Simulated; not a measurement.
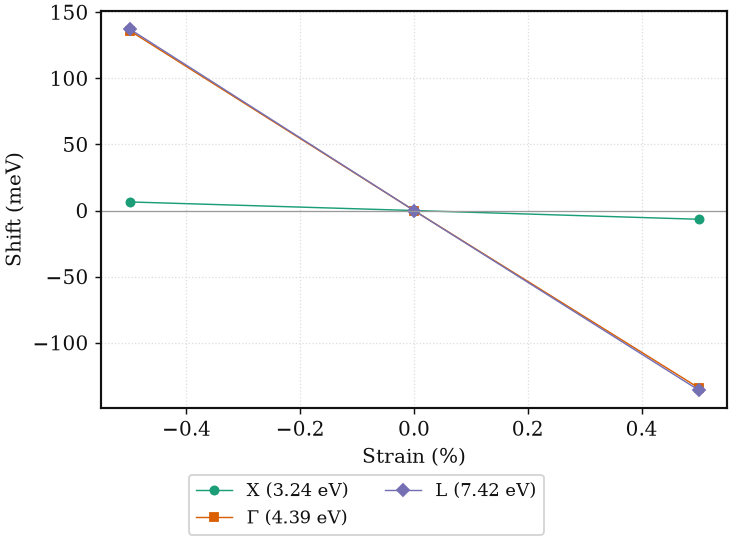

Shifts of the lowest conduction level at the points named, against the centre of the valence top at Γ (unstrained energies in the legend).

System: zincblende AlN, space group F-43m (No. 216), 2 atoms in the primitive cell, in a cell relaxed beforehand; cubic a = 4.342 Å. Here all lengths are changed by ±0.5 %, and the atoms are carried along without relaxing. Method: LDA, all-electron LAPW, no spin polarisation, no spin-orbit coupling, 8×8×8 k mesh, fixed occupations.

> How fast does each conduction level move?

For each 1 % of strain: −13 meV at X, −270 meV at Γ and −273 meV at L. Over dlnV = 3 % that gives deformation potentials of −0.4 eV at X, −9.0 eV at Γ and −9.1 eV at L, against the valence top.

LDA, GGA and most meta-GGA functionals understate gaps. The usual form of AlN is wurtzite.

Timing: 3 timed runs behind this (inputs of 2 atoms) needed 14 s of wall time each, on one thread of Arm Neoverse N1. The hosts were shared, so the times are rough. The program was a development build.
